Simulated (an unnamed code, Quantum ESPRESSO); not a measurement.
## BaH2 (P6_3/mmc): faulty phonon inputs

Wanted: the program's answer to mistakes in the inputs for BaH2 (P6_3/mmc).

Method: DFT LDA, scalar-relativistic, plane waves, PseudoDojo norm-conserving pseudopotentials, in Quantum ESPRESSO 7.5.

**1. Set-up**

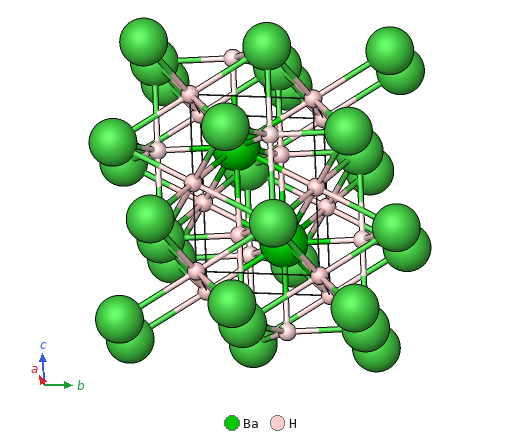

The cell as given, from a free direction (barium green, hydrogen pink). Some periodic images of atoms are drawn too.

**2. Ground state**

Perturbation theory inherits every error of the wavefunctions, so the threshold is set near the limit of the arithmetic. With a gap, occupations are fixed, which also allows the response to an electric field.

File scf.in:

```
&control
   calculation = 'scf'
   prefix = 'x'
   outdir = './tmp'
   pseudo_dir = './pseudo'
   tprnfor = .true.
   tstress = .true.
/
&system
   ibrav = 0
   nat = 6
   ntyp = 2
   ecutwfc = 62.0
   occupations = 'fixed'
   nbnd = 14
/
&electrons
   conv_thr = 1.0d-12
   mixing_beta = 0.7
   electron_maxstep = 100
/
ATOMIC_SPECIES
 Ba    137.3270  Ba.upf
 H       1.0080  H.upf
CELL_PARAMETERS angstrom
     4.358081706    0.000000000    0.000000000
    -2.179040855    3.774209467    0.000000000
     0.000000000    0.000000000    5.718609594
ATOMIC_POSITIONS crystal
 Ba     0.666666667   0.333333333   0.750000000
 Ba     0.333333333   0.666666667   0.250000000
 H      0.333333333   0.666666667   0.750000000
 H      0.666666667   0.333333333   0.250000000
 H      0.000000000   0.000000000   0.500000000
 H      0.000000000   0.000000000   0.000000000
K_POINTS automatic
 6 6 4 0 0 0
```

Started as:

```bash
$ OMP_NUM_THREADS=1 mpirun -n 4 pw.x -nk 4 -in scf.in > scf.out
```

Log:

```text
[banners, grids, parts of the stress and lines that vanish by symmetry left out]
Program PWSCF v.7.5
     Message from routine setup:
     using ibrav=0 with symmetry is DISCOURAGED, use correct ibrav instead
[...]
kinetic-energy cutoff     =      62.0000  Ry
     charge density cutoff     =     248.0000  Ry
     scf convergence threshold =      1.0E-12
[...]
Exchange-correlation= SLA  PW   NOGX NOGC
                           (   1   4   0   0   0   0   0)
[...]
24 Sym. Ops., with inversion, found (12 have fractional translation)
[...]
number of k points=    21
[...]
c_bands:  1 eigenvalues not converged
[...]
c_bands:  1 eigenvalues not converged
[...]
End of self-consistent calculation
[...]
highest occupied, lowest unoccupied level (ev):     7.0572    8.5948
!    total energy              =    -117.50733232 Ry
[...]
convergence has been achieved in  10 iterations
[...]
atom    1 type  1   force =     0.00000000    0.00000000   -0.00000000
     atom    2 type  1   force =    -0.00000000   -0.00000000    0.00000000
     atom    3 type  2   force =     0.00000000   -0.00000000   -0.00000000
     atom    4 type  2   force =     0.00000000   -0.00000000    0.00000000
     atom    5 type  2   force =     0.00000000    0.00000000    0.00000000
     atom    6 type  2   force =    -0.00000000   -0.00000000    0.00000000
     Total force =     0.000000     Total SCF correction =     0.000000
[...]
total   stress  (Ry/bohr**3)                   (kbar)     P=       -0.28
[...]
XML data file, charge density, pseudopotentials, collected wavefunctions

   JOB DONE.
```

Run time: 10 s. Hardware: 4 MPI ranks of Arm Neoverse V1, shared host; 41 s of CPU time.

This step gave:

```
volume per atom   : 15.68 Å³
pressure          : -0.02800 GPa
gap on the k-mesh : 1.538 eV
```

The cell stands at -0.028 GPa, close enough for phonons.

**3. Linear response at Γ**

At q = 0 one unit cell holds all displacements; symmetry groups them into irreducible representations that are solved one by one. The response to a field gives ε∞ and the Born charges, which polar modes need.

File ph.in:

```
phonons
&inputph
   prefix = 'x'
   outdir = './tmp'
   fildyn = 'g.dyn'
   tr2_ph = 1.0d-18
   epsil = .true.
/
0.000000000 0.000000000 0.000000000
```

Started as:

```bash
$ OMP_NUM_THREADS=1 mpirun -n 4 ph.x -nk 4 -in ph.in > ph.out
```

Log:

```text
[banners, grids, parts of the stress and lines that vanish by symmetry left out]
[banner, memory and clock lines left out]
Program PHONON v.7.5

     ./tmp/x.save/

     IMPORTANT: XC functional enforced from input :
     Exchange-correlation= PW
                           (   1   4   0   0   0   0   0)
     Any further DFT definition will be discarded
     Please, verify this is what you really want

     G-vector sticks info

     Reading collected, re-writing distributed wavefunctions in ./tmp/

     Number and degeneracy of irreps per q-point
       N         xq(1)         xq(2)         xq(3)   N irreps
       1   0.000000000   0.000000000   0.000000000      12
        1   1   2   2   1   1   1   1   2   2   2   2

     Calculation of q =    0.0000000   0.0000000   0.0000000

     phonons

     bravais-lattice index     =            0
     lattice parameter (alat)  =       8.2356  a.u.
     unit-cell volume          =     634.7583 (a.u.)^3
     number of atoms/cell      =            6
     number of atomic types    =            2
     kinetic-energy cut-off    =      62.0000  Ry
     charge density cut-off    =     248.0000  Ry
     convergence threshold     =      1.0E-18
     beta                      =       0.7000
     number of iterations used =            4
     Exchange-correlation= PW
                           (   1   4   0   0   0   0   0)

     celldm(1)=    8.23558  celldm(2)=    0.00000  celldm(3)=    0.00000
     celldm(4)=    0.00000  celldm(5)=    0.00000  celldm(6)=    0.00000

     crystal axes: (cart. coord. in units of alat)
               a(1) = (  1.0000  0.0000  0.0000 )
               a(2) = ( -0.5000  0.8660  0.0000 )
               a(3) = (  0.0000  0.0000  1.3122 )

     reciprocal axes: (cart. coord. in units 2 pi/alat)
               b(1) = (  1.0000  0.5774 -0.0000 )
               b(2) = (  0.0000  1.1547  0.0000 )
               b(3) = (  0.0000 -0.0000  0.7621 )

     Atoms inside the unit cell:

     Cartesian axes

     site n.  atom      mass           positions (alat units)
        1  Ba    137.3270   tau(    1) = (    0.50000    0.28868    0.98414  )
        2  Ba    137.3270   tau(    2) = (   -0.00000    0.57735    0.32805  )
        3  H       1.0080   tau(    3) = (   -0.00000    0.57735    0.98414  )
        4  H       1.0080   tau(    4) = (    0.50000    0.28868    0.32805  )
        5  H       1.0080   tau(    5) = (    0.00000    0.00000    0.65609  )
        6  H       1.0080   tau(    6) = (    0.00000    0.00000    0.00000  )

     Computing dynamical matrix for
                    q = (   0.0000000   0.0000000   0.0000000 )

     25 Sym.Ops. (with q -> -q+G )

     G cutoff =  426.0695  (  41761 G-vectors)     FFT grid: ( 45, 45, 60)
     number of k points=    21
                       cart. coord. in units 2pi/alat
        k(    1) = (   0.0000000   0.0000000   0.0000000), wk =   0.0138889
        k(    2) = (   0.0000000   0.0000000   0.1905219), wk =   0.0277778
        k(    3) = (   0.0000000   0.0000000  -0.3810438), wk =   0.0138889
        [... further k-points left out ...]

     PseudoPot. # 1 for Ba read from file:
     ./pseudo/Ba.upf
     Pseudo is Norm-conserving + core correction, Zval = 10.0

     PseudoPot. # 2 for H  read from file:
     ./pseudo/H.upf
     Pseudo is Norm-conserving, Zval =  1.0

     Mode symmetry, D_6h(6/mmm) point group:

     Electric field:
     Dielectric constant
     Born effective charges as d Force / d E

     Atomic displacements:
     There are   12 irreducible representations

     Representation     1      1 modes -  To be done

     Representation     2      1 modes -  To be done

     Representation     3      2 modes -  To be done

     Representation     4      2 modes -  To be done

[...]
Representation    11      2 modes -  To be done

     Representation    12      2 modes -  To be done

     Alpha used in Ewald sum =   2.4000

     Electric Fields Calculation

      thresh= 1.000E-02 alpha_mix =  0.700 |ddv_scf|^2 =  4.183E-08

      [... iterations left out ...]
      thresh= 1.858E-10 alpha_mix =  0.700 |ddv_scf|^2 =  1.313E-19

     End of electric fields calculation

          Dielectric constant in cartesian axis

          (       6.156323445       0.000000003       0.000000000 )
          (       0.000000003       6.156323451      -0.000000000 )
          (       0.000000000       0.000000000       5.336361248 )

          Effective charges (d Force / dE) in cartesian axis without acoustic sum rule applied (asr)

           atom    1  Ba    Mean Z*:        2.30120
      Ex  (        2.42210       -0.00000        0.00000 )
      Ey  (       -0.00000        2.42210        0.00000 )
      Ez  (        0.00000        0.00000        2.05941 )
           atom    2  Ba    Mean Z*:        2.30120
      Ex  (        2.42210       -0.00000        0.00000 )
      Ey  (       -0.00000        2.42210        0.00000 )
      Ez  (        0.00000        0.00000        2.05941 )
           atom    3  H     Mean Z*:       -1.15145
      Ex  (       -1.12357       -0.00000        0.00000 )
      Ey  (       -0.00000       -1.12357        0.00000 )
      Ez  (       -0.00000       -0.00000       -1.20721 )
           atom    4  H     Mean Z*:       -1.15145
      Ex  (       -1.12357       -0.00000        0.00000 )
      Ey  (       -0.00000       -1.12357        0.00000 )
      Ez  (       -0.00000       -0.00000       -1.20721 )
           atom    5  H     Mean Z*:       -1.17015
      Ex  (       -1.32323       -0.00000       -0.00000 )
      Ey  (       -0.00000       -1.32323       -0.00000 )
      Ez  (        0.00000       -0.00000       -0.86398 )
           atom    6  H     Mean Z*:       -1.17015
      Ex  (       -1.32323       -0.00000       -0.00000 )
      Ey  (       -0.00000       -1.32323       -0.00000 )
      Ez  (        0.00000        0.00000       -0.86398 )

          Effective charges Sum: Mean:       -0.04078
             -0.04940       -0.00000        0.00000
             -0.00000       -0.04940       -0.00000
             -0.00000        0.00000       -0.02355

          Effective charges (d Force / dE) in cartesian axis with asr applied:
           atom    1  Ba    Mean Z*:        2.30800
      E*x (        2.43033       -0.00000        0.00000 )
      E*y (       -0.00000        2.43033       -0.00000 )
      E*z (       -0.00000        0.00000        2.06334 )
           atom    2  Ba    Mean Z*:        2.30800
      E*x (        2.43033       -0.00000        0.00000 )
      E*y (       -0.00000        2.43033       -0.00000 )
      E*z (       -0.00000        0.00000        2.06334 )
           atom    3  H     Mean Z*:       -1.14465
      E*x (       -1.11533        0.00000        0.00000 )
      E*y (        0.00000       -1.11533        0.00000 )
      E*z (       -0.00000        0.00000       -1.20329 )
           atom    4  H     Mean Z*:       -1.14465
      E*x (       -1.11533        0.00000        0.00000 )
      E*y (        0.00000       -1.11533        0.00000 )
      E*z (       -0.00000       -0.00000       -1.20329 )
           atom    5  H     Mean Z*:       -1.16335
[...]
atom    6  H     Mean Z*:       -1.16335
[...]
Representation #   1 mode #   1

     Self-consistent Calculation

      thresh= 1.000E-02 alpha_mix =  0.700 |ddv_scf|^2 =  1.296E-05

      [... iterations left out ...]
      thresh= 1.267E-09 alpha_mix =  0.700 |ddv_scf|^2 =  6.400E-19

     End of self-consistent calculation

     Convergence has been achieved

     Representation #   2 mode #   2

     Self-consistent Calculation

[...]
[... iterations left out ...]
[...]
End of self-consistent calculation

     Convergence has been achieved

     Representation #   3 modes #   3   4

     Self-consistent Calculation

[...]
[... iterations left out ...]
[...]
End of self-consistent calculation

     Convergence has been achieved

     Representation #   4 modes #   5   6

     Self-consistent Calculation

[...]
End of self-consistent calculation

     Convergence has been achieved

     Representation #   5 mode #   7

[...]
Convergence has been achieved

     Representation #   6 mode #   8

[...]
Convergence has been achieved

     Representation #   7 mode #   9

[...]
Convergence has been achieved

     Representation #   8 mode #  10

[...]
Convergence has been achieved

     Representation #   9 modes #  11  12

[...]
Convergence has been achieved

     Representation #  10 modes #  13  14

[...]
Convergence has been achieved

     Representation #  11 modes #  15  16

     Self-consistent Calculation

[...]
[... iterations left out ...]
[...]
End of self-consistent calculation

     Convergence has been achieved

     Representation #  12 modes #  17  18

     Self-consistent Calculation

      thresh= 1.000E-02 alpha_mix =  0.700 |ddv_scf|^2 =  2.937E-09

      [... iterations left out ...]
      thresh= 4.243E-10 alpha_mix =  0.700 |ddv_scf|^2 =  1.236E-19

     End of self-consistent calculation

     Convergence has been achieved

     Number of q in the star =    1
     List of q in the star:
          1   0.000000000   0.000000000   0.000000000

          Dielectric constant in cartesian axis

          (       6.156323445       0.000000003       0.000000000 )
          (       0.000000003       6.156323451      -0.000000000 )
          (       0.000000000       0.000000000       5.336361248 )

          Effective charges (d Force / dE) in cartesian axis without acoustic sum rule applied (asr)

           atom    1  Ba    Mean Z*:        2.30120
      Ex  (        2.42210       -0.00000        0.00000 )
      Ey  (       -0.00000        2.42210        0.00000 )
      Ez  (        0.00000        0.00000        2.05941 )
           atom    2  Ba    Mean Z*:        2.30120
      Ex  (        2.42210       -0.00000        0.00000 )
      Ey  (       -0.00000        2.42210        0.00000 )
      Ez  (        0.00000        0.00000        2.05941 )
           atom    3  H     Mean Z*:       -1.15145
      Ex  (       -1.12357       -0.00000        0.00000 )
      Ey  (       -0.00000       -1.12357        0.00000 )
      Ez  (       -0.00000       -0.00000       -1.20721 )
           atom    4  H     Mean Z*:       -1.15145
      Ex  (       -1.12357       -0.00000        0.00000 )
      Ey  (       -0.00000       -1.12357        0.00000 )
      Ez  (       -0.00000       -0.00000       -1.20721 )
           atom    5  H     Mean Z*:       -1.17015
      Ex  (       -1.32323       -0.00000       -0.00000 )
      Ey  (       -0.00000       -1.32323       -0.00000 )
      Ez  (        0.00000       -0.00000       -0.86398 )
           atom    6  H     Mean Z*:       -1.17015
      Ex  (       -1.32323       -0.00000       -0.00000 )
      Ey  (       -0.00000       -1.32323       -0.00000 )
      Ez  (        0.00000        0.00000       -0.86398 )

          Effective charges Sum: Mean:       -0.04078
             -0.04940       -0.00000        0.00000
             -0.00000       -0.04940       -0.00000
             -0.00000        0.00000       -0.02355

          Effective charges (d Force / dE) in cartesian axis with asr applied:
           atom    1  Ba    Mean Z*:        2.30800
[...]
atom    2  Ba    Mean Z*:        2.30800
[...]
atom    3  H     Mean Z*:       -1.14465
[...]
atom    4  H     Mean Z*:       -1.14465
[...]
atom    5  H     Mean Z*:       -1.16335
      E*x (       -1.31500        0.00000       -0.00000 )
      E*y (        0.00000       -1.31500       -0.00000 )
      E*z (        0.00000       -0.00000       -0.86005 )
           atom    6  H     Mean Z*:       -1.16335
      E*x (       -1.31500        0.00000       -0.00000 )
      E*y (        0.00000       -1.31500       -0.00000 )
      E*z (       -0.00000        0.00000       -0.86005 )

     Diagonalizing the dynamical matrix

     q = (    0.000000000   0.000000000   0.000000000 )

 **************************************************************************
     freq (    1) =       0.024835 [THz] =       0.828392 [cm-1]
     freq (    2) =       0.047234 [THz] =       1.575568 [cm-1]
     freq (    3) =       0.047234 [THz] =       1.575568 [cm-1]
     freq (    4) =       2.445983 [THz] =      81.589204 [cm-1]
     freq (    5) =       2.445983 [THz] =      81.589204 [cm-1]
     freq (    6) =       3.329108 [THz] =     111.047075 [cm-1]
     freq (    7) =       9.820540 [THz] =     327.577944 [cm-1]
     freq (    8) =      13.422141 [THz] =     447.714432 [cm-1]
     freq (    9) =      14.912971 [THz] =     497.443177 [cm-1]
     freq (   10) =      14.912971 [THz] =     497.443178 [cm-1]
     freq (   11) =      15.413428 [THz] =     514.136626 [cm-1]
     freq (   12) =      15.413428 [THz] =     514.136627 [cm-1]
     freq (   13) =      17.904630 [THz] =     597.234182 [cm-1]
     freq (   14) =      22.596891 [THz] =     753.751158 [cm-1]
     freq (   15) =      29.363919 [THz] =     979.474915 [cm-1]
     freq (   16) =      29.363919 [THz] =     979.474915 [cm-1]
     freq (   17) =      29.406939 [THz] =     980.909902 [cm-1]
     freq (   18) =      29.406939 [THz] =     980.909903 [cm-1]
 **************************************************************************

     Mode symmetry, D_6h(6/mmm) point group:

     freq (   1-   1) =          0.8  [cm-1]   --> A_2u            I
     freq (   2-   3) =          1.6  [cm-1]   --> E_1u            I
     freq (   4-   5) =         81.6  [cm-1]   --> E_2g            R
     freq (   6-   6) =        111.0  [cm-1]   --> B_1g
     freq (   7-   7) =        327.6  [cm-1]   --> A_2u            I
     freq (   8-   8) =        447.7  [cm-1]   --> B_1g
     freq (   9-  10) =        497.4  [cm-1]   --> E_1u            I
     freq (  11-  12) =        514.1  [cm-1]   --> E_2u
     freq (  13-  13) =        597.2  [cm-1]   --> A_2u            I
     freq (  14-  14) =        753.8  [cm-1]   --> B_2u
     freq (  15-  16) =        979.5  [cm-1]   --> E_2g            R
     freq (  17-  18) =        980.9  [cm-1]   --> E_1u            I
```

The job ended after 6.1 min (4 MPI ranks).

Read from the output:

| Property | Result |
| --- | --- |
| miss of the charge sum rule | 0.04940 e |
| largest acoustic frequency at the zone centre before the sum rule | 1.58 cm⁻¹ |
| highest optical zone-centre mode (no LO-TO term) | 980.9 cm⁻¹ |
| lowest optical zone-centre mode | 81.59 cm⁻¹ |
| mean high-frequency dielectric constant | 5.883 |
| largest Born charge in size (third of the trace) | 2.301 e |

Optical modes; normalised displacements of the dynamical-matrix file. Modes at Γ, with each element's share of the kinetic energy:

| mode | frequency (cm⁻¹) | symmetry | Ba % | H % |
| --- | --- | --- | --- | --- |
| 1 | 81.6 | E2g | 100 | 0 |
| 2 | 81.6 | E2g | 100 | 0 |
| 3 | 111.0 | B1g | 100 | 0 |
| 4 | 327.6 | A2u | 1 | 99 |
| 5 | 447.7 | B1g | 0 | 100 |
| 6 | 497.4 | E1u | 1 | 99 |
| 7 | 497.4 | E1u | 1 | 99 |
| 8 | 514.1 | E2u | 0 | 100 |
| 9 | 514.1 | E2u | 0 | 100 |
| 10 | 597.2 | A2u | 1 | 99 |
| 11 | 753.8 | B2u | 0 | 100 |
| 12 | 979.5 | E2g | 0 | 100 |
| 13 | 979.5 | E2g | 0 | 100 |
| 14 | 980.9 | E1u | 0 | 100 |
| 15 | 980.9 | E1u | 0 | 100 |

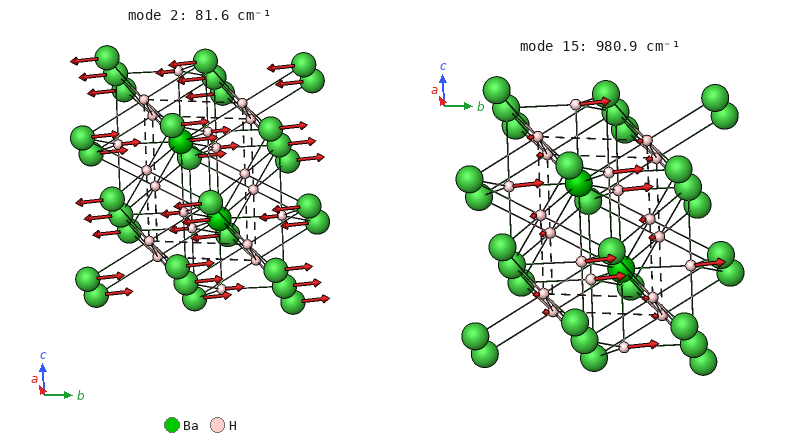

Displacement patterns of modes 2 and 15 at Γ; arrows are exaggerated. Some periodic images of atoms are drawn too.

Born charge (rows field, columns displacement), before the sum rule (e), principal values of the symmetric part by kind of site:

| atom | atoms with these values | low | middle | high | mean |
| --- | --- | --- | --- | --- | --- |
| Ba1 | 2 | 2.06 | 2.42 | 2.42 | 2.30 |
| H3 | 2 | -1.21 | -1.12 | -1.12 | -1.15 |
| H5 | 2 | -1.32 | -1.32 | -0.86 | -1.17 |

In full for H5:

```
-1.32  0.00  0.00
 0.00 -1.32  0.00
 0.00  0.00 -0.86
```

High-frequency dielectric tensor:

```
6.16 0.00 0.00
0.00 6.16 0.00
0.00 0.00 5.34
```

The acoustic modes at Γ come out as far as 1.6 cm⁻¹ from zero, where they should vanish, a small numerical error; the Born charges miss their sum rule by 0.049 e, which is fair.

**4. Self-consistent run for the response: a misspelt card**

Edit scf.in of step 2 so:

```diff
@@ -17,5 +17,5 @@
 &electrons
-   conv_thr = 1.0d-12
+   conv_thr = 1.0d-10
    mixing_beta = 0.7
-   electron_maxstep = 100
+   electron_maxstep = 60
 /
@@ -28,3 +28,3 @@
      0.000000000    0.000000000    5.718609594
-ATOMIC_POSITIONS crystal
+ATOMIC_POSITION crystal
  Ba     0.666666667   0.333333333   0.750000000
```

Started as:

```bash
$ OMP_NUM_THREADS=1 mpirun -n 4 pw.x -nk 4 -in scf.in > scf.out
```

Log:

```text
[banner, memory and clock lines left out]
Program PWSCF v.7.5

Warning: card ATOMIC_POSITION CRYSTAL ignored
Warning: card  BA     0.666666667   0.333333333   0.750000000 ignored
Warning: card  BA     0.333333333   0.666666667   0.250000000 ignored
Warning: card  H      0.333333333   0.666666667   0.750000000 ignored
Warning: card  H      0.666666667   0.333333333   0.250000000 ignored
Warning: card  H      0.000000000   0.000000000   0.500000000 ignored
Warning: card  H      0.000000000   0.000000000   0.000000000 ignored

 %%%%%%%%%%%%%%%%%%%%%%%%%%%%%%%%%%%%%%%%%%%%%%%%%%%%%%%%%%%%%%%%%%%%%%%%%%%%%%
     Error in routine pos_iosys (1):
     atomic position info missing
 %%%%%%%%%%%%%%%%%%%%%%%%%%%%%%%%%%%%%%%%%%%%%%%%%%%%%%%%%%%%%%%%%%%%%%%%%%%%%%

     stopping ...
[abort message of the MPI launcher left out]
[abort message of the MPI launcher left out]

```

It took 0.53 s on 4 MPI ranks.

The program refused the input: “Error in routine pos_iosys (1): atomic position info missing”.

The fault: a misspelt card.

Card names are matched letter by letter.

**5. Summary of results**

| Quantity | Value |
| --- | --- |
| A misspelt card (pw.x) | refused: Error in routine pos_iosys (1): atomic position info missing |

In words: An error message ends the chain for a misspelt card.

[Host names and launcher messages were left out of these logs when they were recorded.]

[Logs are printed without paths, hosts, clocks, repeated set-up lines and the standing remarks that a program may print on its own settings, such as how far it seeks lower states.]

[Hosts, paths, dates, database ids (printed as entryN), source tags and the programs' standing remarks are cut or masked in the printed files.]
